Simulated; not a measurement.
# Sc_Mg in MgF2 (P4_2/mnm), charge +1, part 2 of 2

Aim: the structure, spin and electronic states of Sc_Mg in MgF2 (P4_2/mnm) with charge +1. The model is a cell of 72 host atoms with 1 Mg taken out and 1 Sc put in.

Plane-wave PAW DFT, PBEsol; relaxation and single points of a defect supercell at fixed charge in a uniform background.

So far: The starting structure; Geometry, PBEsol.

## 3. Single point on the relaxed structure

Level of this step: plane-wave PAW DFT, PBEsol; single point of a charged defect supercell on the structure relaxed with PBEsol; PAW set soft_1.

Defect states can disperse in a cell of this size, so the energy is taken again at a 2×2×2 shifted mesh, on the relaxed structure. This run also reports how far each state near the gap is spread.

The sampling is now a 2×2×2 shifted mesh.

qp1.point/input.yaml reads:

```yaml
crystal:
  checkpoint: "../qp1.relax.run"
  host: checkpoint
total_charge: 1
basis:
  ecutwfc: 420
  xc_grid: 2
hamiltonian:
  xc: pbesol
  pseudopotentials: { kind: paw, paw: { folder: soft_1 }, xc_functional: pbe }
kpoints:
  mp_grid: { grid: [2, 2, 2], shift: [0.5, 0.5, 0.5] }
scf:
  occupations: { method: fermi_dirac, width: 0.01 }
  max_iter: 100
output:
  forces: true
  eigenvalues: true
  charged_corrections:
    epsilon: [2.03, 2.03, 2.06]
    static_epsilon: [5.73, 5.73, 4.84]
    defect_position: [0.5, 0.5, 0.666667]
  eigenstates: { localisation: true }
  populations: true
checkpoint:
  read: "../qp1.relax.run"
  write: "../qp1.point.run"
  compress: false
  write_wavefunctions: false
  write_every: 100000
```

On the command line:

```bash
dft run input.yaml --threads 4 --pin off --max-ram 15073MiB --backend cpu --events-out ev --progress --plain --runs-dir out
```

Numbers of over 12 decimals in the logs are rounded to 6 here.

What it wrote:

```text
[...]
crystal.checkpoint: the structure is that of <dir>, a `relax` run, at its step 5: its result, under pbesol at a charge of 1 e; 72 atoms read, 0 with a starting moment; crystal.structure_sha256 for this input is
[...]
Crystal: 72 atoms, lattice volume = 791.292 Å³
Basis set: ecut = 420 eV, 15483 PW (Γ), exchange–correlation on 128×128×128 points (8 copies of the dense FFT grid, shifted against one another)
Bands: 360, of which v1, the nominal top of the filled ones, is band 288 counted from 1 (287 counted from 0)
Symmetry: 1 space group operations
[...]
k-points: 4 of 8 (time reversal used)
[...]
SCF iter   3: F=-84637.811398 eV  HF=-84637.811398 eV  |F-HF|=3.20e-9  |Δ(HF+E_count)|=   5.11e-7  Δρ=2.89e-6  dr2=2.73e-8  ethr=1.74e-11  ⟨swp⟩=7.8  Hψ=4947  notcnv=0
SCF 1 converged in 3 iterations: F = -84637.811398 eV  dr2 = 2.73e-8
[...]
SCF converged after 3 iterations
Free energy (F): -84637.811398 eV
[...]
Internal energy: -84637.811398 eV  (E = F + TS)
E sigma→0 (E₀):  -84637.811398 eV
Fermi energy:    5.281109 eV
[...]
--- Forces (eV/Å), atoms counted from 1 ---
  atom   1  Mg    -0.00038692    -0.00063329    -0.00024531
  atom   2  Mg     0.00042905     0.00006541    -0.00082407
  [... 12 atoms left out ...]
  atom  15  F     -0.00638936    -0.00658086    -0.00015427
  [... 12 atoms left out ...]
  atom  28  F      0.00079910    -0.00039808    -0.00785571
  [... 5 atoms left out ...]
  atom  34  F      0.00087214    -0.00073190     0.00786661
  [... 13 atoms left out ...]
  atom  48  F     -0.00033750     0.00038290    -0.00774155
  [... 4 atoms left out ...]
  atom  53  F     -0.00025281     0.00039659     0.00008666
  atom  54  F     -0.00061753     0.00039223     0.00764926
  [... 1 atom left out ...]
  atom  56  Mg     0.00034231    -0.00069507    -0.00266879
  [... 5 atoms left out ...]
  atom  62  Mg     0.00006289    -0.00008828     0.00254487
  [... 5 atoms left out ...]
  atom  68  Sc    -0.00125598     0.00195053     0.00038439
  [... 2 atoms left out ...]
  atom  71  F      0.00683595     0.00667229    -0.00018218
  [... 1 atom left out ...]
  max |Σ_I F_I| component: 1.24e-5 eV/Å
[...]
F Makov-Payne    = n/a  (the rows are of the electrons' constant alone; dft place-levels tells what screens the charge)
[...]
--- Band table (eV) ---
[...]
[... further k-points left out ...]
--- Löwdin populations: 72 sites ---
  site symbol       q [e]
     0     Mg      8.3421
     1     Mg      8.3413
  [... 12 atoms left out ...]
    14      F      7.5983
  [... 12 atoms left out ...]
    27      F      7.6010
  [... 5 atoms left out ...]
    33      F      7.6010
  [... 13 atoms left out ...]
    47      F      7.6009
  [... 4 atoms left out ...]
    52      F      7.7719
    53      F      7.6009
  [... 1 atom left out ...]
    55     Mg      8.3373
  [... 5 atoms left out ...]
    61     Mg      8.3373
  [... 5 atoms left out ...]
    67     Sc      9.6510
  [... 2 atoms left out ...]
    70      F      7.5983
  [... 1 atom left out ...]
  spilling = 0.004145 (of n_electrons = 576.000000)
```

Elapsed: 71 s, on 4 threads of Arm Neoverse V1, shared host; peak memory 4.9 GiB.

The column dr2 measures how far the density is from self-consistency, as an energy; F and HF (Harris–Foulkes) agree once it is small.

Under PBEsol at a 2×2×2 shifted mesh the largest force component on this structure is 0.01 eV/Å.

States next to the filling edge at the first k-point, on the run's own zero (eigenstates.tsv). The participation number counts the atoms that a state is spread over, of 72; bands count from 0.

| spin | band | energy (eV) | occupation | participation | largest share on | share |
| --- | --- | --- | --- | --- | --- | --- |
| both | 282 | 2.026 | 2.00 | 32.0 | F17 | 0.06 |
| both | 283 | 2.026 | 2.00 | 26.4 | F33 | 0.05 |
| both | 284 | 2.095 | 2.00 | 34.8 | F17 | 0.05 |
| both | 285 | 2.104 | 2.00 | 23.8 | F11 | 0.07 |
| both | 286 | 2.127 | 2.00 | 20.9 | F6 | 0.06 |
| both | 287 | 2.306 | 2.00 | 37.1 | F40 | 0.04 |
| both | 288 | 8.255 | 0.00 | 1.6 | Sc68 | 0.79 |
| both | 289 | 8.429 | 0.00 | 1.5 | Sc68 | 0.80 |
| both | 290 | 8.443 | 0.00 | 1.6 | Sc68 | 0.79 |
| both | 291 | 9.880 | 0.00 | 70.5 | F28 | 0.02 |
| both | 292 | 10.468 | 0.00 | 1.9 | Sc68 | 0.71 |

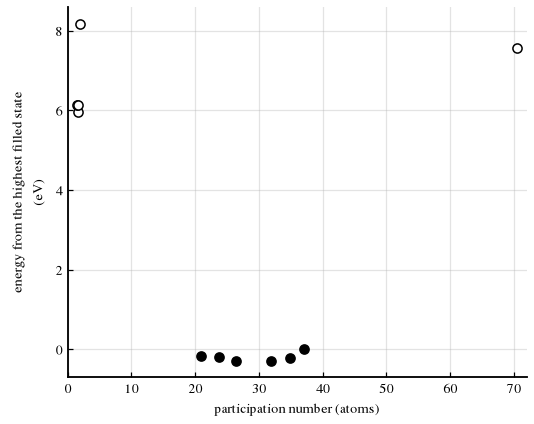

States next to the filling edge at the first k-point: energy against spread. Filled marks are occupied, open marks empty.

Under PBEsol at the first k-point of a 2×2×2 shifted mesh, the highest filled state is spread over 37 of 72 atoms, and the lowest empty one, 5.95 eV above it, is spread over 2 of 72 atoms.

Valence electrons by atom (Löwdin), nearest atoms first, with the excess over far atoms of the same element, which can also hold differences between inequivalent host sites (the log counts sites from 0):

| atom | distance from the centre (Å) | electrons | excess |
| --- | --- | --- | --- |
| Sc68 | 0.01 | 9.651 | - |
| F15 | 2.00 | 7.598 | -0.176 |
| F54 | 2.01 | 7.601 | -0.174 |
| F34 | 2.01 | 7.601 | -0.174 |
| F71 | 2.01 | 7.598 | -0.176 |
| F48 | 2.02 | 7.601 | -0.174 |
| F28 | 2.02 | 7.601 | -0.174 |
| Mg56 | 3.12 | 8.337 | -0.005 |

From the caveats of place-levels on the PBEsol run of this state at a 2×2×2 shifted mesh, each cut to its opening words:

- charge +1: it parts from the run at its places by a charge that spreads by about 2 Å along one vector (1.6 Å or more is wide), by the spins about the atoms, where the [...]
- charge +1: its alignment with the host at atomic sites is doubtful: the mean over the far sites moves by +0.0567 eV from their farther parts to their nearer, more than [...]
- charge +1: its displacements don't fall off away from the defect: farther atoms stand 0.015 Å off the host's places

## 4. Outcome

```yaml
charge: +1
total_moment: none, the run has no spin polarisation
energy_gained_in_the_first_finished_relaxation_of_this_state_as_set_up: 1.23 eV, from the randomly displaced start
largest_displacement_from_the_ideal_sites: 0.07 Å
neighbours_of_sc68: F 2.00, F 2.00, F 2.01, F 2.01, F 2.01, F 2.01 Å
move_of_sc68_off_its_site: 0.00 Å
highest_filled_state_at_the_first_k_point: spread over 37 of 72 atoms
lowest_empty_state_at_the_first_k_point: 5.95 eV above it, spread over 2 of 72 atoms
```

In words: At charge +1 the cell relaxes by 1.23 eV from its start (a figure that depends in part on that start) in its first finished relaxation; after the last one (PBEsol) atoms stand up to 0.07 Å from the ideal sites; at the first k-point the highest filled state is spread over 37 of 72 atoms and the lowest empty one lies 5.95 eV above it. place-levels (PBEsol) holds charge +1 at 0 μB, and puts (+1/0) at 6.26 eV above the valence top, with a gap of 6.89 eV. The energy fell by 1.232 eV from the randomly displaced start; against the sites as typed, Mg13 ends farthest off, by 0.07 Å, once the mean shift is taken out. Against a neutral run at the same places, place-levels reads the difference in charge as wide (1.97 Å where it is widest against the cell, wide from 1.59 Å); the carrier so read can be that of either run. Limits: PBEsol makes the gap too small and tends to spread out bound carriers.

[Logs are printed without paths, hosts, clocks, repeated set-up lines and the standing remarks that a program may print on its own settings, such as how far it seeks lower states.]

[Hosts, paths, dates, database ids (printed as entryN), source tags and the programs' standing remarks are cut or masked in the printed files.]

[A defect's name tells the site on which it was built; relaxed atoms can leave that site.]

[For some hosts the program warned that the k-mesh of the response run may be too coarse for force constants and the static dielectric constant; such warnings are not shown here.]
